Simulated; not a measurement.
# Free energy of AlAs against volume

AlAs in the cubic space group F4̄3m. Phonons at six volumes (PBE+D3(BJ), Quantum ESPRESSO) give the vibrational free energy that is added to the static energy. Triangles mark the minima; the curves are shifted so that they don't overlap.

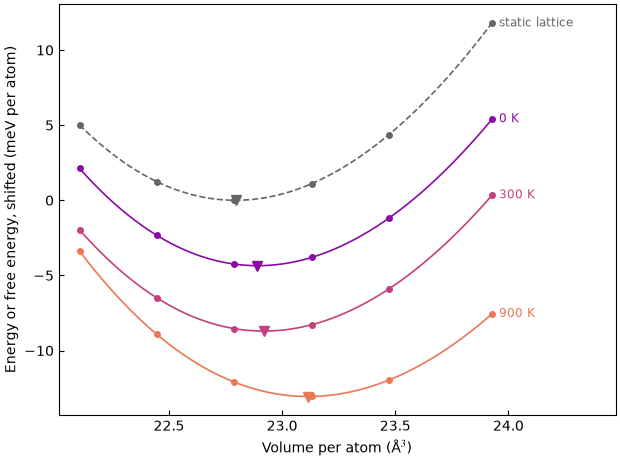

Zero-point vibrations alone move the best volume from 22.79 to 22.89 Å³ per atom, by 0.42 %. At 900 K the minimum lies at 23.11 Å³, 1.0 % above that at 0 K. Where phonons soften on expansion, a larger volume gains entropy, and with temperature that outweighs the elastic cost.

Values given without a source come from calculations.

Measured cost of this study's runs, whether or not they are used above (PBE+D3(BJ), AlAs, cutoff 40 Ry), on shared hosts:

| program | run | atoms | k-mesh | supercell | hardware | runs | wall time |
| --- | --- | --- | --- | --- | --- | --- | --- |
| Quantum ESPRESSO's pw.x | SCF | 2 | 6×6×6 | – | 4 MPI ranks of Arm Neoverse N1 | 1 | 2.8 s |
| Quantum ESPRESSO's pw.x | cell relaxation | 2 | 8×8×8 | – | 4 MPI ranks of Arm Neoverse N1 | 1 | 14 s |
| Quantum ESPRESSO's pw.x | SCF | 2 | 8×8×8 | – | 4 MPI ranks of Arm Neoverse N1 | 6 | 4.3 to 4.9 s each |
| Quantum ESPRESSO's d3hess.x | Hessian of the dispersion term | 2 | 8×8×8 | – | 1 thread of Arm Neoverse N1 | 5 | 2.5 s each |
| Quantum ESPRESSO's ph.x | phonons by linear response | 2 | 8×8×8 | – | 4 MPI ranks of Arm Neoverse N1 | 6 | 46 to 48 s each |
| Quantum ESPRESSO's pw.x | SCF | 54 in the unit cell | 2×2×2 | 3×3×3 | 2 MPI ranks of Arm Neoverse N1 | 7 | 36 to 41 min each |

Each time is that of one step. Some steps read the files of earlier runs, which need not all be listed here.

[This study's Quantum ESPRESSO runs used version 7.5.]
